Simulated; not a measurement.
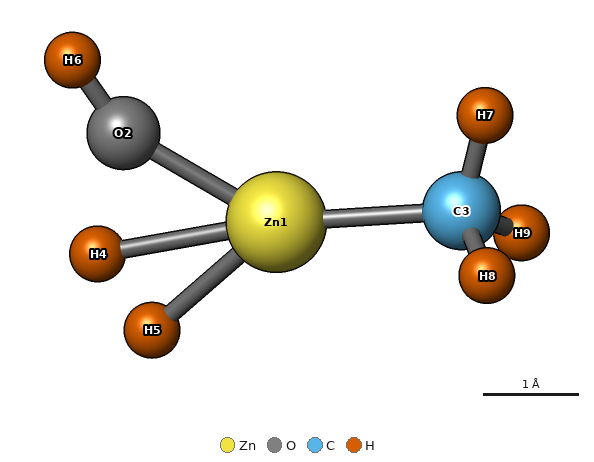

Figure 1. The input geometry (ball-and-stick view, seen at a tilt; atoms are numbered from 1 in the order of the input). Sticks mark near contacts. Bond lengths as drawn: C–H 1.08 Å, C–Zn 2.01 Å, H–O 0.96 Å, H–Zn 1.89 to 1.98 Å and O–Zn 1.86 Å.

# Geometry relaxation of CH6OZn

- system: CH6OZn
- method: RKS PBE0-D4/def2-SVP

The input holds or restrains some coordinates. Figures and captions count atoms from 1; the log counts them from 0 in places.

## Log
```
Functional definition: PBE0
  name "PBE0"
  cite "Adamo & Barone, J. Chem. Phys. 110, 6158 (1999) doi:10.1063/1.478522"
  cite "Perdew, Burke & Ernzerhof, Phys. Rev. Lett. 77, 3865 (1996) doi:10.1103/PhysRevLett.77.3865"
  parent pbe
  parameter a = 0.25
  parameter kappa = 0.804
  parameter beta = 0.06672455060314922
  exchange = (1 - a)*pbe_x(kappa = kappa, mu = beta*pi^2/3) + a*exact_x
  correlation = pbe_c(beta = beta)
951 factors; integrals over basis functions are off by at most 3.6e-4 eV
mean field evaluation 1: about -51570.4101 eV, gradient 7.1e1 eV
mean field evaluation 2: about -51553.8514 eV, gradient 1.1e2 eV
mean field evaluation 4: about -51580.2877 eV, gradient 6.5e0 eV
mean field evaluation 8: about -51580.4506 eV, gradient 7.6e-2 eV
mean field -51580.45060650 eV, -1895.5465973036 hartree, gradient 4.4e-5 eV, S^2 0.000000; 0 other end points of the search recorded, 0 dependent functions left out
the calculation of the forces begins
reference -51580.45063854 eV, -1895.5465984811 hartree; 25, 25 occupied and 64, 64 virtual orbitals, 951 factors
relax step   1: F+E_penalty+E_count = -51580.55448645 eV  Δ(F+E_penalty+E_count) = +0.000e0 eV  max|allowed force component| = 8.605e-1 eV/Å  Δτ_max = 0.0000 Å  (24 SCF iters, accepted)
  distance Zn 0 - H 4 held at 1.887364 Å   reaction = -7.3224e-1 eV/Å
  distance O 1 - H 3 held at 1.426117 Å   reaction = +8.6240e-1 eV/Å
  distance Zn 0 - O 1 held at 1.862660 Å   reaction = -7.8203e-1 eV/Å
  distance H 3 - H 4 held at 1.009523 Å   reaction = +1.3669e0 eV/Å
these checks for a lower state are left out or cut short: starts, cluster_reference, orbital_swaps, neighbouring_geometries, increment
951 factors; integrals over basis functions are off by at most 3.8e-4 eV
mean field evaluation 16: about -51580.4385 eV, gradient 3.3e0 eV
mean field -51580.53393315 eV, -1895.5496595018 hartree, gradient 1.5e-5 eV, S^2 0.000000; 0 other end points of the search recorded, 0 dependent functions left out
the calculation of the forces begins
reference -51580.53396506 eV, -1895.5496606743 hartree; 25, 25 occupied and 64, 64 virtual orbitals, 951 factors
relax step   2: F+E_penalty+E_count = -51580.63571795 eV  Δ(F+E_penalty+E_count) = -8.123e-2 eV  max|allowed force component| = 3.733e-1 eV/Å  Δτ_max = 0.1015 Å  (30 SCF iters, accepted)
  distance Zn 0 - H 4 held at 1.887364 Å   reaction = -5.9556e-1 eV/Å
  distance O 1 - H 3 held at 1.426117 Å   reaction = +5.6020e-1 eV/Å
  distance Zn 0 - O 1 held at 1.862660 Å   reaction = -6.0905e-1 eV/Å
  distance H 3 - H 4 held at 1.009523 Å   reaction = +1.4581e0 eV/Å
these checks for a lower state are left out or cut short: starts, cluster_reference, orbital_swaps, neighbouring_geometries, increment
951 factors; integrals over basis functions are off by at most 3.9e-4 eV
mean field -51580.56308984 eV, -1895.5507309901 hartree, gradient 1.2e-5 eV, S^2 0.000000; 0 other end points of the search recorded, 0 dependent functions left out
the calculation of the forces begins
reference -51580.56312159 eV, -1895.5507321570 hartree; 25, 25 occupied and 64, 64 virtual orbitals, 951 factors
relax step   3: F+E_penalty+E_count = -51580.66541757 eV  Δ(F+E_penalty+E_count) = -2.970e-2 eV  max|allowed force component| = 1.590e-1 eV/Å  Δτ_max = 0.0701 Å  (30 SCF iters, accepted)
  distance Zn 0 - H 4 held at 1.887364 Å   reaction = -5.2036e-1 eV/Å
  distance O 1 - H 3 held at 1.426117 Å   reaction = +4.2675e-1 eV/Å
  distance Zn 0 - O 1 held at 1.862660 Å   reaction = -3.9498e-1 eV/Å
  distance H 3 - H 4 held at 1.009523 Å   reaction = +1.5225e0 eV/Å
these checks for a lower state are left out or cut short: starts, cluster_reference, orbital_swaps, neighbouring_geometries, increment
951 factors; integrals over basis functions are off by at most 3.9e-4 eV
mean field evaluation 32: about -51580.5726 eV, gradient 2.8e-1 eV
mean field -51580.57296303 eV, -1895.5510938232 hartree, gradient 2.6e-5 eV, S^2 0.000000; 0 other end points of the search recorded, 0 dependent functions left out
the calculation of the forces begins
reference -51580.57299438 eV, -1895.5510949754 hartree; 25, 25 occupied and 64, 64 virtual orbitals, 951 factors
relax step   4: F+E_penalty+E_count = -51580.67552570 eV  Δ(F+E_penalty+E_count) = -1.011e-2 eV  max|allowed force component| = 5.895e-1 eV/Å  Δτ_max = 0.1273 Å  (29 SCF iters, accepted)
  distance Zn 0 - H 4 held at 1.887364 Å   reaction = -7.4528e-1 eV/Å
  distance O 1 - H 3 held at 1.426117 Å   reaction = +5.1537e-1 eV/Å
  distance Zn 0 - O 1 held at 1.862660 Å   reaction = -7.9917e-2 eV/Å
  distance H 3 - H 4 held at 1.009523 Å   reaction = +1.9052e0 eV/Å
these checks for a lower state are left out or cut short: starts, cluster_reference, orbital_swaps, neighbouring_geometries, increment
951 factors; integrals over basis functions are off by at most 3.8e-4 eV
mean field -51580.59228737 eV, -1895.5518039796 hartree, gradient 1.3e-5 eV, S^2 0.000000; 0 other end points of the search recorded, 0 dependent functions left out
the calculation of the forces begins
reference -51580.59231883 eV, -1895.5518051356 hartree; 25, 25 occupied and 64, 64 virtual orbitals, 951 factors
relax step   5: F+E_penalty+E_count = -51580.69591632 eV  Δ(F+E_penalty+E_count) = -2.039e-2 eV  max|allowed force component| = 1.421e-1 eV/Å  Δτ_max = 0.0606 Å  (30 SCF iters, accepted)
  distance Zn 0 - H 4 held at 1.887364 Å   reaction = -5.9238e-1 eV/Å
  distance O 1 - H 3 held at 1.426117 Å   reaction = -5.5897e-2 eV/Å
  distance Zn 0 - O 1 held at 1.862660 Å   reaction = -2.2303e-1 eV/Å
  distance H 3 - H 4 held at 1.009523 Å   reaction = +1.7100e0 eV/Å
these checks for a lower state are left out or cut short: starts, cluster_reference, orbital_swaps, neighbouring_geometries, increment
951 factors; integrals over basis functions are off by at most 3.8e-4 eV
mean field -51580.59328234 eV, -1895.5518405442 hartree, gradient 1.3e-5 eV, S^2 0.000000; 0 other end points of the search recorded, 0 dependent functions left out
the calculation of the forces begins
reference -51580.59331379 eV, -1895.5518417000 hartree; 25, 25 occupied and 64, 64 virtual orbitals, 951 factors
relax step   6: F+E_penalty+E_count = -51580.69677068 eV  Δ(F+E_penalty+E_count) = -8.544e-4 eV  max|allowed force component| = 2.643e-3 eV/Å  Δτ_max = 0.0119 Å  (31 SCF iters, accepted)
  distance Zn 0 - H 4 held at 1.887364 Å   reaction = -5.9867e-1 eV/Å
  distance O 1 - H 3 held at 1.426117 Å   reaction = +7.3979e-2 eV/Å
  distance Zn 0 - O 1 held at 1.862660 Å   reaction = -1.6781e-1 eV/Å
  distance H 3 - H 4 held at 1.009523 Å   reaction = +1.7365e0 eV/Å
951 factors; integrals over basis functions are off by at most 3.8e-4 eV
mean field evaluation 64: about -51580.5933 eV, gradient 2.6e-4 eV
```

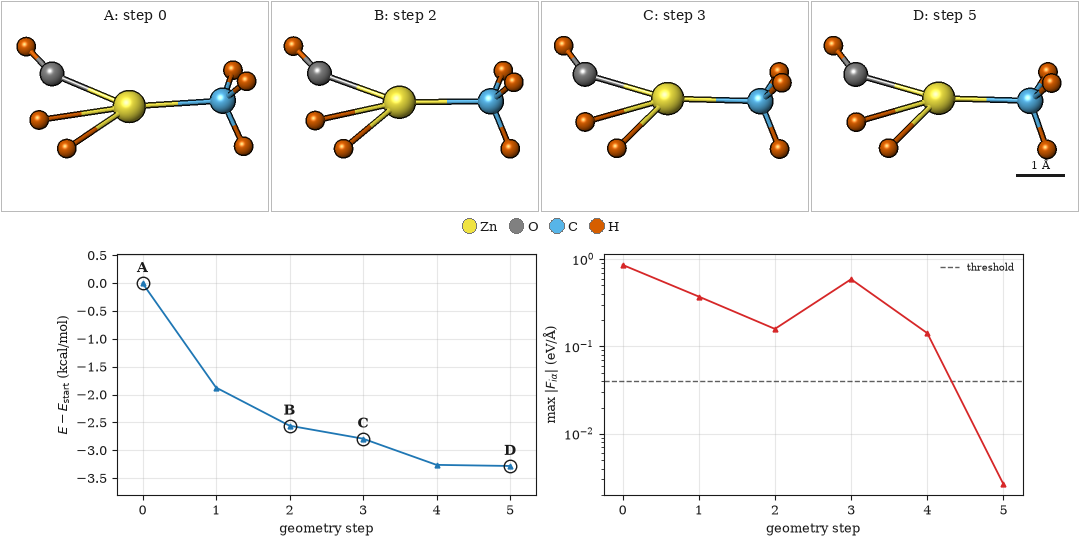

Figure 2. Frames of the restrained relaxation (ball-and-stick view, seen at a tilt) above the curves, on which the letters mark them (the first geometry is step 0 here and step 1 in the log).

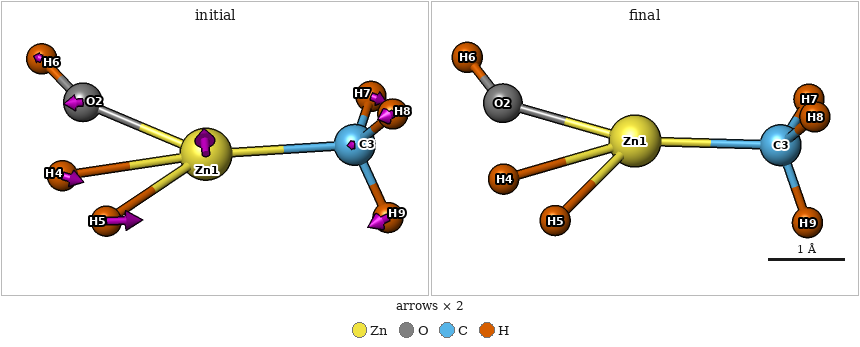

Figure 3. Before (left) and after (right) the restrained relaxation, at one scale (ball-and-stick view, seen at a tilt). The pink arrows give the displacements, magnified 2 times. The largest moves after the best rigid fit, 0.25 Å, are those of Zn1 and H5. Largest moves by element: H 0.25 Å, Zn 0.25 Å, O 0.14 Å, C 0.06 Å. Among the contacts that change: Zn1–C3 2.006 → 1.943 Å, Zn1–H4 1.984 → 1.934 Å, C3–H7 1.085 → 1.101 Å. Among the angles that change: C3–Zn1–H5 143.1° → 125.3°, C3–Zn1–H4 173.2° → 155.9°, O2–Zn1–C3 143.4° → 160.0°. After 5 geometry steps the energy has fallen by 3.28 kcal/mol. The largest force component goes from 0.86 to 0.0026 eV/Å. (Atoms are counted from 1 in the order of the input.)

```
mean field -51580.59328234 eV, -1895.5518405442 hartree, gradient 1.3e-5 eV, S^2 0.000000; 1 other end points of the search recorded, 0 dependent functions left out
the calculation of the forces begins
reference -51580.59331379 eV, -1895.5518417000 hartree; 25, 25 occupied and 64, 64 virtual orbitals, 951 factors
Total energy: -51580.69680213 eV, -1895.5556448261 hartree
Atom 0 at    -0.093214     0.125770    -0.181686 Å, force     0.620958    -0.105023     0.214164 eV/Å
Atom 1 at    -0.380094     1.212316    -1.667155 Å, force    -0.091447     0.071978    -0.107072 eV/Å
Atom 2 at     0.842925    -0.838495     1.221557 Å, force     0.000871     0.002157    -0.002142 eV/Å
Atom 3 at    -1.632919     0.736379    -1.179584 Å, force    -0.507357    -0.986487     1.264124 eV/Å
Atom 4 at    -1.964120     0.147548    -0.429438 Å, force    -0.021822     1.019829    -1.369104 eV/Å
Atom 5 at     0.134456     1.725812    -2.295743 Å, force     0.000055     0.000572    -0.002334 eV/Å
Atom 6 at     1.934162    -0.803820     1.077177 Å, force    -0.000841     0.000058     0.001216 eV/Å
Atom 7 at     0.620487    -0.408927     2.211342 Å, force    -0.000483    -0.000534     0.000806 eV/Å
Atom 8 at     0.538318    -1.896783     1.243429 Å, force     0.000066    -0.002551     0.000343 eV/Å
Dipole moment:     0.158443     0.101103    -0.118005 e Å
```

## Trajectory as extended XYZ (Å, eV, eV/Å), 6 frames, from step=1 to step=6
```
9
Properties=species:S:1:pos:R:3:forces:R:3 step=1 energy=-51580.55449
Zn   -0.3061    0.0378   -0.0876    0.9699  -0.4335   0.6918
O    -0.2947    1.1519   -1.5803   -0.9091   0.3781  -0.6107
C     0.8772   -0.8629    1.2583   -0.8605   0.4194  -0.6605
H    -1.6567    0.8310   -1.3050    0.2750  -0.7600   1.0502
H    -2.1081    0.2669   -0.5999    0.0270   0.6499  -0.8678
H     0.1430    1.6860   -2.2469    0.2416  -0.0669   0.1171
H     1.9196   -0.7317    0.9893    0.5371   0.1466  -0.2626
H     0.7406   -0.4515    2.2519   -0.1271   0.2728   0.5429
H     0.6852   -1.9277    1.3201   -0.1541  -0.6065  -0.0005
9
Properties=species:S:1:pos:R:3:forces:R:3 step=2 energy=-51580.63572
Zn   -0.2553    0.0588   -0.1100    0.8455  -0.3668   0.5900
O    -0.2876    1.1703   -1.6043   -0.6801   0.2311  -0.3881
C     0.8478   -0.8561    1.2460   -0.3733   0.1939  -0.3074
H    -1.6079    0.7805   -1.2318   -0.3198  -0.6345   0.8158
H    -2.0859    0.2236   -0.5387    0.3204   0.7776  -1.0070
H     0.1486    1.7057   -2.2732    0.0987  -0.1209   0.1733
H     1.9003   -0.7191    0.9673    0.1536  -0.0061   0.0028
H     0.6985   -0.4319    2.2466   -0.0166   0.0505   0.1190
H     0.6414   -1.9321    1.2979   -0.0284  -0.1247   0.0015
9
Properties=species:S:1:pos:R:3:forces:R:3 step=3 energy=-51580.66542
Zn   -0.1911    0.0789   -0.1294    0.6573  -0.1865   0.3240
O    -0.3068    1.1835   -1.6247   -0.5719   0.1629  -0.2835
C     0.8382   -0.8500    1.2364    0.0132   0.0027  -0.0149
H    -1.6044    0.7636   -1.2080   -0.3922  -0.7193   0.9212
H    -2.0389    0.1961   -0.4951    0.2311   0.8511  -1.1154
H     0.1269    1.7187   -2.2945    0.1094  -0.0880   0.1302
H     1.9119   -0.7414    0.9995   -0.0856  -0.0500   0.0798
H     0.6633   -0.4236    2.2383    0.0181  -0.0359  -0.0466
H     0.6008   -1.9261    1.2774    0.0206   0.0629   0.0052
9
Properties=species:S:1:pos:R:3:forces:R:3 step=4 energy=-51580.67553
Zn   -0.1202    0.1354   -0.1887    0.8507  -0.4004   0.4695
O    -0.3850    1.2213   -1.6788   -0.5728  -0.4032   0.4949
C     0.8491   -0.8511    1.2174   -0.1252   0.1097   0.0651
H    -1.6418    0.7503   -1.1967   -0.5502  -0.9608   1.2343
H    -1.9890    0.1657   -0.4505    0.0421   1.0122  -1.3498
H     0.1336    1.7239   -2.2885    0.4750   0.4824  -0.5895
H     1.9424   -0.8153    1.0986    0.0413   0.0839  -0.1502
H     0.6348   -0.4117    2.2082   -0.0524  -0.0137  -0.0680
H     0.5761   -1.9187    1.2789   -0.1085   0.0899  -0.1062
9
Properties=species:S:1:pos:R:3:forces:R:3 step=5 energy=-51580.69592
Zn   -0.0924    0.1250   -0.1835    0.6189  -0.0931   0.2128
O    -0.3860    1.2137   -1.6660    0.0759   0.1920  -0.2516
C     0.8442   -0.8379    1.2207    0.0033   0.0176  -0.0247
H    -1.6379    0.7310   -1.1829   -0.5068  -0.9905   1.3042
H    -1.9638    0.1449   -0.4283   -0.0395   1.0139  -1.3954
H     0.1436    1.7279   -2.2885   -0.1421  -0.1172   0.1309
H     1.9358   -0.8077    1.0754   -0.0159  -0.0056   0.0010
H     0.6236   -0.4034    2.2084   -0.0015  -0.0014   0.0138
H     0.5328   -1.8938    1.2445    0.0077  -0.0156   0.0090
9
Properties=species:S:1:pos:R:3:forces:R:3 step=6 energy=-51580.69677
Zn   -0.0932    0.1258   -0.1817    0.6210  -0.1050   0.2142
O    -0.3801    1.2123   -1.6672   -0.0914   0.0720  -0.1071
C     0.8429   -0.8385    1.2216    0.0009   0.0022  -0.0021
H    -1.6329    0.7364   -1.1796   -0.5074  -0.9865   1.2641
H    -1.9641    0.1475   -0.4294   -0.0218   1.0198  -1.3691
H     0.1345    1.7258   -2.2957    0.0001   0.0006  -0.0023
H     1.9342   -0.8038    1.0772   -0.0008   0.0001   0.0012
H     0.6205   -0.4089    2.2113   -0.0005  -0.0005   0.0008
H     0.5383   -1.8968    1.2434    0.0001  -0.0026   0.0003
```

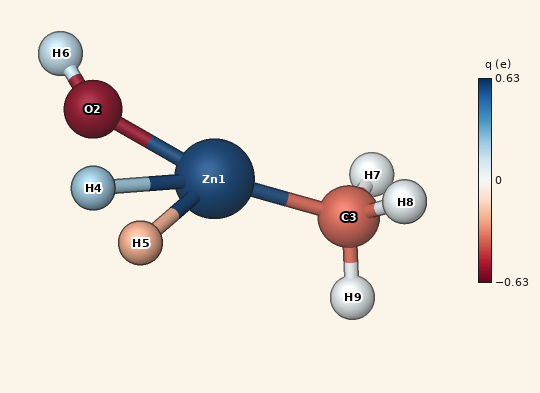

Figure 4. Mulliken charges, as the colour of each atom (ball-and-stick view, seen at a tilt; atoms are numbered from 1 in the order of the input). By element: Zn +0.60, O −0.57, C −0.39 and H −0.22 to +0.23 e.

This output came from the following input.

## Input
```yaml
crystal:
  periodic: [false, false, false]
  atoms:
    - {symbol: Zn, position_ang: [-0.306100, 0.037800, -0.087600]}
    - {symbol: O, position_ang: [-0.294700, 1.151900, -1.580300]}
    - {symbol: C, position_ang: [0.877200, -0.862900, 1.258300]}
    - {symbol: H, position_ang: [-1.656700, 0.831000, -1.305000]}
    - {symbol: H, position_ang: [-2.108100, 0.266900, -0.599900]}
    - {symbol: H, position_ang: [0.143000, 1.686000, -2.246900]}
    - {symbol: H, position_ang: [1.919600, -0.731700, 0.989300]}
    - {symbol: H, position_ang: [0.740600, -0.451500, 2.251900]}
    - {symbol: H, position_ang: [0.685200, -1.927700, 1.320100]}
basis:
  gaussian: {orbitals: def2-SVP}
hamiltonian: {xc: pbe0, dispersion: d4}
relax: {f_tol: 0.04, max_steps: 150, escape_saddle: false, constraints: [{distance: [0, 4]}, {distance: [1, 3]}, {distance: [0, 1]}, {distance: [3, 4]}]}
```

Launched with:
```bash
dft run in.yaml --threads 4 --pin off --events-out ev --progress --plain --max-ram 9574MiB
```

## Results in brief

| quantity | value |
| --- | --- |
| outcome | converged under the restraints of the input |
| total energy | −51580.6968 eV |
| mean-field energy | −51580.5933 eV |
| dispersion energy | −0.1035 eV |
| SCF solution under orbital rotations | stable |
| largest force (length of the vector) at the end, held atoms and coordinates included | 1.707 eV/Å |
| dipole moment | 1.07 D |
| hardware | 4 threads of Intel Xeon @ 2.50GHz, 54 GiB of memory available, shared host |
| wall time | 11 s (CPU time 34 s) |
| peak memory | 0.21 GiB |
